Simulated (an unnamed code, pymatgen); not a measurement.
# The cell of LiNbO₃ by eight functionals, against the measured one

LiNbO₃ (space group R3c, No. 161), a = 5.152 Å and c = 13.869 Å, as measured (doi:10.1107/S1600576720003143). The cell and the atoms were relaxed at zero pressure with eight functionals in the unnamed code.

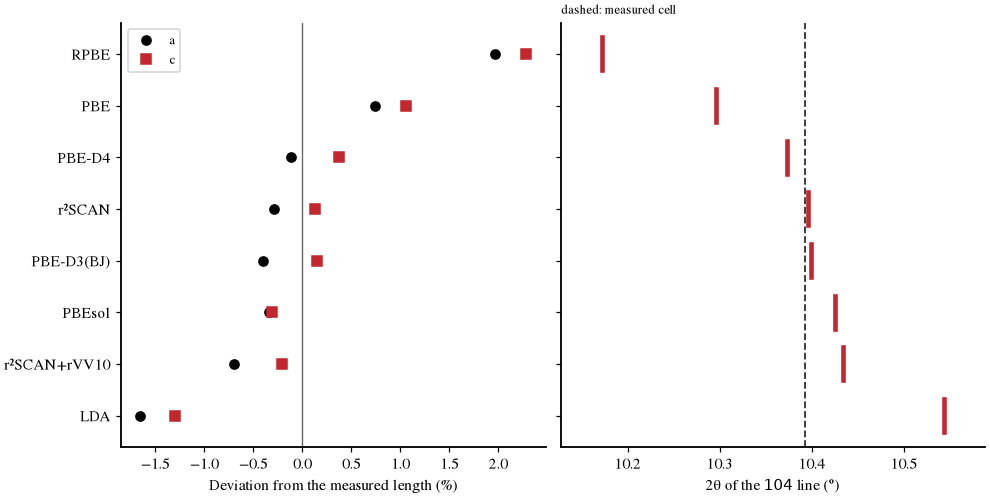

PBE-D4 comes closest to the measured volume (+0.1 %); LDA gives the smallest cell (−4.5 %) and RPBE the largest (+6.3 %). LDA, PBEsol and PBE follow in their usual order: LDA binds most strongly, PBE least. The dispersion correction in PBE-D3(BJ) makes the cell's volume 3.1 % smaller than with PBE alone. In a powder pattern that matters: with X-rays of 0.4959 Å the (104) line stands at 10.39° for the measured cell and between 10.17° and 10.54° for the computed ones. The computed cells leave out thermal expansion and zero-point motion, which usually make a real cell slightly larger; it was measured at 293 K.

| functional | a (Å) | c (Å) | volume (%) |
| --- | --- | --- | --- |
| measured | 5.152 | 13.869 |  |
| LDA | 5.066 | 13.689 | −4.5 |
| r²SCAN+rVV10 | 5.115 | 13.841 | −1.6 |
| PBEsol | 5.134 | 13.827 | −1.0 |
| PBE-D3(BJ) | 5.131 | 13.890 | −0.7 |
| r²SCAN | 5.137 | 13.887 | −0.4 |
| PBE-D4 | 5.145 | 13.921 | +0.1 |
| PBE | 5.190 | 14.016 | +2.6 |
| RPBE | 5.253 | 14.186 | +6.3 |

Measured cost of the runs behind these results (LiNbO3), all on 8 threads of Arm Neoverse V2, shared host:

| program | run | level | atoms | k-mesh | cutoff | wall time |
| --- | --- | --- | --- | --- | --- | --- |
| pymatgen | X-ray powder pattern | – | – | – | – | 1.5 s |
| unnamed code | cell relaxation | PBE | 10 | 6×6×6 | 420 eV | 17 s |
| unnamed code | cell relaxation | LDA | 10 | 6×6×6 | 420 eV | 15 s |
| unnamed code | cell relaxation | PBEsol | 10 | 6×6×6 | 420 eV | 13 s |
| unnamed code | cell relaxation | PBE-D3(BJ) | 10 | 6×6×6 | 420 eV | 16 s |
| unnamed code | cell relaxation | PBE-D4 | 10 | 6×6×6 | 420 eV | 13 s |
| unnamed code | cell relaxation | RPBE | 10 | 6×6×6 | 420 eV | 17 s |
| unnamed code | cell relaxation | r2SCAN | 10 | 6×6×6 | 500 eV | 21 s |
| unnamed code | cell relaxation | r2SCAN+rVV10 | 10 | 6×6×6 | 500 eV | 31 s |
